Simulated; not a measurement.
# Where V_O puts its levels in the gap of SrO (Fm-3m)

Charge states of V_O in SrO (Fm-3m), set against the band edges. Model: a cell of 24 host atoms with 1 O taken out.

Main program and level: unnamed code; place-levels on r2SCAN runs: charge-transition levels and formation energies with image-charge correction and potential alignment at the atomic sites; PAW set soft_1.

## 1. The starting structure

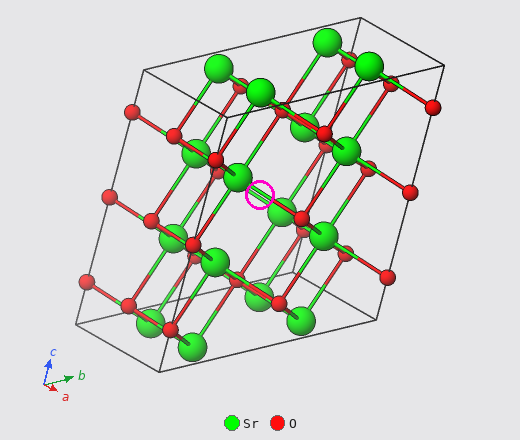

The starting structure, seen slightly off an axis (strontium green, oxygen red). A ring marks the centre wherever it is empty. Some periodic images of atoms are drawn too.

The cell holds 23 atoms: 12 Sr and 11 O. Cell: a = 7.298 Å, b = 7.298 Å, c = 10.947 Å, α = 60.0°, β = 60.0°, γ = 60.0°. It derives from SrO (space group Fm-3m). Nearest the centre at fractional (0.500, 0.500, 0.667): Sr15 at 2.58 Å, Sr11 at 2.58 Å, Sr5 at 2.58 Å, Sr9 at 2.58 Å, Sr21 at 2.58 Å, Sr17 at 2.58 Å, O14 at 3.65 Å, O6 at 3.65 Å.

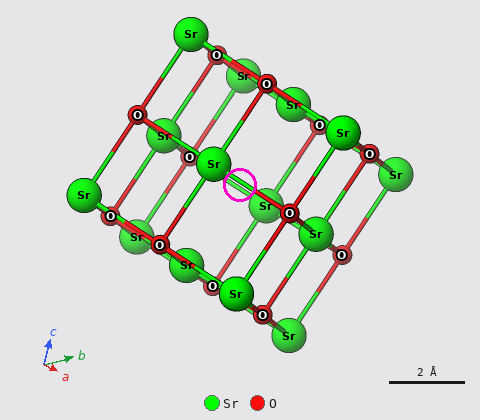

The atoms within 5 Å of the centre. A ring marks the centre wherever it is empty.

As a file:

```xyz
23
Lattice="0.0000 5.1603 5.1603 5.1603 0.0000 5.1603 7.7404 7.7404 0.0000" Properties=species:S:1:pos:R:3 pbc="T T T"
Sr    2.5801    2.5801    2.5801
O     0.0000    0.0000    0.0000
Sr    5.1603    5.1603    2.5801
O     2.5801    2.5801    0.0000
Sr    7.7404    7.7404    2.5801
O     5.1603    5.1603    0.0000
Sr    5.1603    2.5801    5.1603
O     2.5801    0.0000    2.5801
Sr    7.7404    5.1603    5.1603
O     5.1603    2.5801    2.5801
Sr   10.3205    7.7404    5.1603
O     7.7404    5.1603    2.5801
Sr    2.5801    5.1603    5.1603
O     0.0000    2.5801    2.5801
Sr    5.1603    7.7404    5.1603
O     2.5801    5.1603    2.5801
Sr    7.7404   10.3205    5.1603
O     5.1603    7.7404    2.5801
Sr    5.1603    5.1603    7.7404
O     2.5801    2.5801    5.1603
Sr    7.7404    7.7404    7.7404
O     5.1603    5.1603    5.1603
Sr   10.3205   10.3205    7.7404
```

Screening for the image-charge correction: ε∞ = 3.86, ε0 = 21.43, computed on the host (DFPT, PBEsol, on the r2SCAN cell), and a cell off the functional's own equilibrium shifts the ionic part.

The cell's shortest repeat is 7.3 Å.

## 2. Charge states

Levels follow from differences of total energies between charge states, each relaxed by itself.

Random displacements of about 0.05 Å break the site symmetry at the start, so that the relaxation can reach a distorted minimum if there is one. Forces are taken at one point at (¼, ¼, ¼). The cell holds 1 electron more than the neutral one, with a uniform background that keeps it neutral on the whole. The electron count is odd, so at least one spin is unpaired; this run locks the moment at 1 μB.

The sampling was tested on the host first: at the k-points planned (1x1x1 shifted 0.25 0.25 0.25) its energy lies 0.004 eV an atom from the dense-mesh value, under the bound of 0.02 eV set for this test; that bounds the host's error, not the defect's.

One state's input; the others differ in charge, spin, start and seed, and in occupations where the table says so.

File qm1_M1.relax/input.yaml:

```yaml
crystal:
  lattice:
    - [0.0, 2.58013597, 2.58013597]
    - [2.58013597, 0.0, 2.58013597]
    - [2.58013597, 2.58013597, 0.0]
  atoms:
    - { symbol: Sr, position: [0.5, 0.5, 0.5] }
    - { symbol: O, position: [0.0, 0.0, 0.0] }
  supercell: [2, 2, 3]
  defects: [{ vacancy: 23 }]
total_charge: -1
basis:
  ecutwfc: 500
  xc_grid: 2
hamiltonian:
  xc: r2scan
  pseudopotentials: { kind: paw, paw: { folder: soft_1 } }
kpoints:
  mp_grid: { grid: [1, 1, 1], shift: [0.25, 0.25, 0.25] }
magnetization:
  spin_polarized: true
  initial_magnetization: 1
  spin_locking: { lock_magnetization: hard }
scf:
  occupations: { method: fixed }
  max_iter: 100
output:
  forces: true
  charged_corrections: { epsilon: 3.86, static_epsilon: 21.43 }
relax:
  f_tol: 0.02
  max_steps: 80
  random_displacement: { amplitude: 0.05, seed: 5335 }
checkpoint:
  write: "../qm1_M1.relax.run"
  compress: false
  write_wavefunctions: true
  write_every: 100000
```

Launch:

```
$ dft run input.yaml --threads 4 --pin off --max-ram 7536MiB --backend cpu --events-out ev --progress --plain --runs-dir out
```

Defect states can disperse in a cell of this size, so the energy is taken again at a 2×2×2 shifted mesh, on the relaxed structure.

The run of this state that the levels use, under r2SCAN:

File qm1_M1.point/input.yaml:

```yaml
crystal:
  checkpoint: "../qm1_M1.relax.run"
  host: checkpoint
total_charge: -1
basis:
  ecutwfc: 500
  xc_grid: 2
hamiltonian:
  xc: r2scan
  pseudopotentials: { kind: paw, paw: { folder: soft_1 } }
kpoints:
  mp_grid: { grid: [2, 2, 2], shift: [0.5, 0.5, 0.5] }
magnetization:
  spin_polarized: true
  initial_magnetization: 1
  spin_locking: { lock_magnetization: hard }
scf:
  occupations: { method: fermi_dirac, width: 0.01 }
  max_iter: 100
output:
  forces: true
  eigenvalues: true
  charged_corrections:
    epsilon: 3.86
    static_epsilon: 21.43
    defect_position: [0.5, 0.5, 0.666667]
  eigenstates: { localisation: true }
  populations: true
  efg: {}
checkpoint:
  read: "../qm1_M1.relax.run"
  write: "../qm1_M1.point.run"
  compress: false
  write_wavefunctions: false
  write_every: 100000
```

Relaxations under r2SCAN at one point at (¼, ¼, ¼); times on 4 threads of Arm Neoverse V1, shared host:

| charge | moment (μB) | occupations | outcome | steps | largest displacement against the far atoms (Å) | time |
| --- | --- | --- | --- | --- | --- | --- |
| −1 | 1 | fixed | converged | 5 | 0.07 | 57 s |
| 0 | 0 | fixed | converged | 6 | 0.07 | 30 s |
| +1 | 1 | fixed | converged | 6 | 0.11 | 61 s |
| +2 | 0 | fixed | converged | 5 | 0.17 | 24 s |

Single points under r2SCAN at a 2×2×2 shifted mesh; times on 4 threads of Arm Neoverse V1, shared host:

| charge | moment (μB) | occupations | outcome | time |
| --- | --- | --- | --- | --- |
| −1 | 1 | fermi-dirac | converged | 54 s |
| 0 | 0 | fermi-dirac | converged | 22 s |
| +1 | 1 | fermi-dirac | converged | 51 s |
| +2 | 0 | fermi-dirac | converged | 20 s |

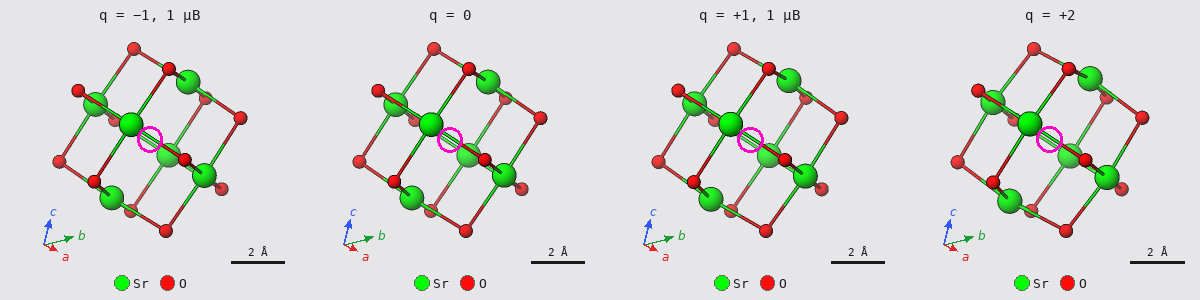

The structures near the centre after relaxation with r2SCAN, by charge. A ring marks the centre wherever it is empty.

Distances (Å) from the ideal centre to the nearest atoms after relaxation with r2SCAN:

```csv
charge,moment (μB),1.,2.,3.,4.,5.,6.
−1,1,Sr 2.64,Sr 2.64,Sr 2.64,Sr 2.65,Sr 2.66,Sr 2.66
0,0,Sr 2.63,Sr 2.63,Sr 2.65,Sr 2.65,Sr 2.65,Sr 2.65
+1,1,Sr 2.66,Sr 2.67,Sr 2.68,Sr 2.68,Sr 2.69,Sr 2.70
+2,0,Sr 2.72,Sr 2.72,Sr 2.74,Sr 2.74,Sr 2.75,Sr 2.75
```

## 3. place-levels, r2SCAN

A charged cell interacts with its images and the background, and its potential has another zero than the host's. place-levels removes the first by a point-charge model, screened by the static dielectric constant since the ions have relaxed around the charge, and the second by comparing potentials at atoms far from the defect.

The host is a run of the defect-free crystal in the same cutoffs, grids and k-points, so that basis and sampling errors cancel in part in the differences. The host is run in a cell of 6 atoms on a matching mesh. Its band edges are searched through the zone by a band path, so the gap is smaller than, or equal to, that on the mesh. Chemical potentials are energies per atom of O (O2 molecule), run with the same functional and cutoff.

File levels.point.yaml:

```yaml
host:
  run: host.point.run
states: [qm1_M1.point.run, q0.point.run, qp1_M1.point.run, qp2.point.run]
geometry_from:
  qm1_M1.point.run: qm1_M1.relax.run
  q0.point.run: q0.relax.run
  qp1_M1.point.run: qp1_M1.relax.run
  qp2.point.run: qp2.relax.run
chemical_potentials:
  O:
    energy: -565.989614
    dataset: <sha256 of the dataset>
epsilon: 3.86
static_epsilon: 21.43
vertical:
  - { from: qm1_M1.point.run, to: qm1_M1.point_neutral.run }
  - { from: qp1_M1.point.run, to: qp1_M1.point_neutral.run }
  - { from: qp2.point.run, to: qp2.point_neutral.run }
```

Launch:

```
$ dft place-levels levels.point.yaml -- --threads 4 --pin off --max-ram 7536MiB
```

Numbers of over 12 decimals in the logs are rounded to 6 here.

Log:

```text
[... repeated set-up lines and file paths are left out, and long positions are rounded to six places ...]
(+2/+1) 1.554 eV above the valence edge, 2.246 eV under the conduction edge
(+1/0) 3.273 eV above the valence edge, 0.526 eV under the conduction edge
(0/-1) 3.799 eV above the valence edge (+4.337 eV without the band-filling correction), 0.000 eV under the conduction edge
formation energy of charge +2: +2.112 eV with the Fermi level at the valence edge
formation energy of charge +1: +3.666 eV with the Fermi level at the valence edge
formation energy of charge 0: +6.939 eV with the Fermi level at the valence edge
formation energy of charge -1: +10.738 eV with the Fermi level at the valence edge
vertical -1 to 0: no energy, since no alignment is typed
  the change from vertical[0].from (qm1_M1.point.run) to vertical[0].to (qm1_M1.point_neutral.run): by its potential at epsilon 3.86 it is spread over the cell along a vector, with an rms radius of about 5.4 Å (2.9 2.9 3.5 Å across the planes of the cell's [...]
vertical +1 to 0: no energy, since no alignment is typed
  the change from vertical[1].from (qp1_M1.point.run) to vertical[1].to (qp1_M1.point_neutral.run): by its potential at epsilon 3.86 it stands at 0.501 0.498 0.667, with an rms radius of about 1.3 Å (0.7 0.7 0.8 Å across the planes of the cell's vectors); [...]
vertical +2 to 0: no energy, since no alignment is typed
  the change from vertical[2].from (qp2.point.run) to vertical[2].to (qp2.point_neutral.run): by its potential at epsilon 3.86 it stands at 0.501 0.500 0.667, with an rms radius of about 1.1 Å (0.6 0.6 0.8 Å across the planes of the cell's vectors); [...]
  edges by r2scan, gap 3.799 eV; the host is sampled to repeats of 14.60 Å
  the defect's cells are sampled to repeats of 14.60 Å, like sampling
  charge +2: -48971.7979 eV with its correction of +0.184 eV, at epsilon 21.43, aligned at sites: -0.1594 eV, mean over 17 atomic sites at or beyond 3.65 Å from the defect at [0.5000, 0.5000, 0.6667], with -0.150764 for the charge's moments and without [...]
  charge +1: -48962.7292 eV with its correction of -0.059 eV, at epsilon 21.43, aligned at sites: -0.1850 eV, mean over 17 atomic sites at or beyond 3.65 Å from the defect at [0.5000, 0.5000, 0.6667], with -0.082039 for the charge's moments and without [...]
  charge 0: +0.000 eV for its dipole among its images, +0.000 omitted
  charge -1: -48940.0882 eV with its correction of +0.316 eV, at epsilon 21.43, aligned at sites: -0.1905 eV, mean over 17 atomic sites at or beyond 3.65 Å from the defect at [0.5000, 0.5000, 0.6667], with +0.000000 for the charge's moments and without [...]
  of states[3] (qp2.point.run): its alignment with the host at atomic sites is doubtful: the mean over the far sites moves by +0.5557 eV from their farther parts to their nearer, more than 0.05 eV. [...]
  of states[2] (qp1_M1.point.run): its alignment with the host at atomic sites is doubtful: the mean over the far sites moves by +0.3067 eV from their farther parts to their nearer, more than 0.05 eV. [...]
  of states[1] (q0.point.run): its alignment with the host at atomic sites is doubtful: the mean over the far sites moves by +0.1231 eV from their farther parts to their nearer, more than 0.05 eV. [...]
  of states[0] (qm1_M1.point.run): it parts from the run at its places by a charge that spreads by about 2.9 Å along one vector (1 Å or more is wide), by its potential at epsilon 3.86, taken for that of held ions (one typed too small widens it), where the [...]
  of vertical[0].from (qm1_M1.point.run): its displacements don't fall off away from the defect: farther atoms stand 0.018 Å off the host's places. [...]
  of vertical[0].to (qm1_M1.point_neutral.run): its displacements don't fall off away from the defect: farther atoms stand 0.018 Å off the host's places. [...]
  of vertical[1].from (qp1_M1.point.run): its displacements don't fall off away from the defect: farther atoms stand 0.026 Å off the host's places. [...]
  of vertical[1].to (qp1_M1.point_neutral.run): its displacements don't fall off away from the defect: farther atoms stand 0.026 Å off the host's places. [...]
  of vertical[2].from (qp2.point.run): its displacements don't fall off away from the defect: farther atoms stand 0.043 Å off the host's places. [...]
  of vertical[2].to (qp2.point_neutral.run): its displacements don't fall off away from the defect: farther atoms stand 0.043 Å off the host's places. [...]
```

Wall time 0.35 s (4 threads of Arm Neoverse V1, shared host).

Levels between the charges placed, in eV above the valence top:

```
        gap (eV)  (+2/+1)  (+1/0)  (0/−1)
r2SCAN      3.80     1.55    3.27    3.80
```

Corrections by state:

```csv
charge,moment (μB),image terms and alignment (eV),band filling (eV),ε used,"over the lowest of its charge, as the program ranks them, band filling apart (eV)"
+2,0.0,0.184,-,21.43,0.000
+1,1.0,-0.059,-,21.43,0.000
0,0.0,0.000,-,-,0.000
−1,1.0,0.316,-0.538,21.43,0.000
```

The charged structures listed were also run neutral, and place-levels reads from each pair, by the potential or the spins, how wide the charge is by which they differ; that can be the carrier of either run.

| charge | rms radius (Å) | spread where it is widest against the cell (Å) | wide from (Å) | reading |
| --- | --- | --- | --- | --- |
| +2 | 1.1 | 0.60 | 1.03 | narrow |
| +1 | 1.3 | 0.73 | 1.03 | narrow |
| −1 | 5.4 | 2.88 | 1.03 | wide |

The neutral runs of these pairs need not share the spin of the lowest neutral state, and very wide values only mean spread over the cell.

From the program's caveats on the states, each cut to its opening words:

- charge +2: its alignment with the host at atomic sites is doubtful: the mean over the far sites moves by +0.5557 eV from their farther parts to their nearer, more than [...]
- charge +2: the far atoms show a dipole or second moment of the defect's charge, for which the correction takes or leaves out 0.302 eV: further moments aren't read, and [...]
- charge +2: its displacements don't fall off away from the defect: farther atoms stand 0.043 Å off the host's places
- charge +1 (1 μB): its alignment with the host at atomic sites is doubtful: the mean over the far sites moves by +0.3067 eV from their farther parts to their nearer, more than [...]
- charge +1 (1 μB): the far atoms show a dipole or second moment of the defect's charge, for which the correction takes or leaves out 0.082 eV: further moments aren't read, and [...]
- charge +1 (1 μB): its displacements don't fall off away from the defect: farther atoms stand 0.026 Å off the host's places
- charge +1 (1 μB), −1 (1 μB): flagged: stability check not made
- charge 0: its alignment with the host at atomic sites is doubtful: the mean over the far sites moves by +0.1231 eV from their farther parts to their nearer, more than [...]
- charge 0, −1 (1 μB): its displacements don't fall off away from the defect: farther atoms stand 0.018 Å off the host's places
- charge −1 (1 μB): it parts from the run at its places by a charge that spreads by about 2.9 Å along one vector (1 Å or more is wide), by its potential at epsilon 3.86, taken for [...]
- charge −1 (1 μB): a band-filling correction moves a carrier to the host's band edge, which changes its energy by -0.538 eV
- charge −1 (1 μB): its alignment with the host at atomic sites is doubtful: the mean over the far sites moves by +0.0796 eV from their farther parts to their nearer, more than [...]
- charge −1 (1 μB): its moments are held at its close (magnetization.spin_locking), by a field of 0.121 eV a Bohr magneton, and its energy and levels are of the state that this [...]

Chemical potentials of the elements' reference phases, run alike. Formation energy by charge state (elemental references; gap 3.80 eV):

```csv
charge,at valence top (eV),at conduction bottom (eV),correction included (eV)
+2,2.11,9.71,0.18
+1,3.67,7.47,-0.06
0,6.94,6.94,0.00
−1,10.74,6.94,-0.22
```

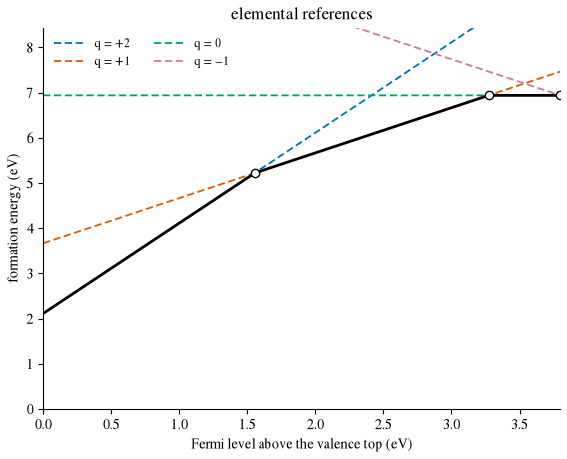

Formation energy against Fermi level; the thick line follows the lowest charge state and circles mark the transition levels.

## 4. The same at the relaxations' own k-points

The relaxations' own energies give the levels at their sampling, for comparison.

File levels.relax_mesh.yaml:

```yaml
host:
  run: host.relax.run
states: [qm1_M1.relax.run, q0.relax.run, qp1_M1.relax.run, qp2.relax.run]
chemical_potentials:
  O:
    energy: -565.989614
    dataset: <sha256 of the dataset>
```

Launch:

```
$ dft place-levels levels.relax_mesh.yaml -- --threads 4 --pin off --max-ram 7536MiB
```

Log:

```text
(+2/+1) 1.488 eV above the valence edge, 2.294 eV under the conduction edge
(+1/0) 3.116 eV above the valence edge, 0.667 eV under the conduction edge
[...]
formation energy of charge +2: +2.037 eV with the Fermi level at the valence edge
formation energy of charge +1: +3.525 eV with the Fermi level at the valence edge
formation energy of charge 0: +6.641 eV with the Fermi level at the valence edge
formation energy of charge -1: +10.523 eV with the Fermi level at the valence edge
  edges by r2scan, gap 3.783 eV; the host is sampled to repeats of 7.30 Å
[... the lines on each state left out ...]
```

It took 0.12 s on 4 threads.

Levels between neighbouring charges, in eV above the valence top:

|  | gap (eV) | (+2/+1) | (+1/0) | (0/−1) |
| --- | --- | --- | --- | --- |
| one point at (¼, ¼, ¼) | 3.78 | 1.49 | 3.12 | 3.88 |
| a 2×2×2 shifted mesh | 3.80 | 1.55 | 3.27 | 3.80 |

Going from one point at (¼, ¼, ¼) to a 2×2×2 shifted mesh moves the levels that carry no band-filling term by up to 0.16 eV and formation energies against the elements by up to 0.30 eV; band-filling terms, which differ between samplings, are in these energies.

## 5. What came out

* gap of the host: 3.80 eV (r2SCAN)
* level (plus 2/plus 1): 1.55 eV above the valence top
* level (plus 1/0): 3.27 eV above the valence top
* level (0/minus 1): 3.80 eV above the valence top, at the conduction bottom (4.34 eV above the valence top without the band-filling term)
* lowest of the charges placed, just above the valence top (0.02 eV): +2
* lowest of the charges placed, just below the conduction bottom (0.02 eV): 0
* lowest formation energy at mid-gap of the charges run, elemental references: 5.57 eV

**Reading.** Of the charges placed (−1, 0, +1 and +2), the lowest changes at 1.55 eV (+2/+1) and 3.27 eV (+1/0) above the valence top, in a gap of 3.80 eV. Charges above +2 were not placed, so these runs say nothing of levels that involve them. States placed: +2 at 0 μB; +1 at 1 μB; 0 at 0 μB; −1 at 1 μB. Other spin states or structures, where not listed, weren't placed. The program finds carriers beyond a band edge of the host and adds a band-filling term at charge −1 (-0.54 eV); steps to such a charge show no bound level, and a defect level inside a band would be read the same way. Going from one point at (¼, ¼, ¼) to a 2×2×2 shifted mesh moves the levels that carry no band-filling term by up to 0.16 eV and formation energies against the elements by up to 0.30 eV; band-filling terms, which differ between samplings, are in these energies. The program doubts the alignment of potentials for at least one state, a sign that the cell is small. Keep in mind: the images are only 7.3 Å apart; r2SCAN makes the gap too small and tends to spread out bound carriers; where a gas molecule sets a chemical potential or the host's formation energy, its binding is uncorrected; force components of up to 0.13 eV/Å remain in a run at the final settings.

[Logs are printed without paths, hosts, clocks, repeated set-up lines and the standing remarks that a program may print on its own settings, such as how far it seeks lower states.]

[Hosts, paths, dates, database ids (printed as entryN), source tags and the programs' standing remarks are cut or masked in the printed files.]

[Where a table of states has a column of steps, it counts the stored structures, which are thinned; the runs took as many ionic steps or more.]

[A defect's name tells the site on which it was built; relaxed atoms can leave that site.]

[For some hosts the program warned that the k-mesh of the response run may be too coarse for force constants and the static dielectric constant; such warnings are not shown here.]
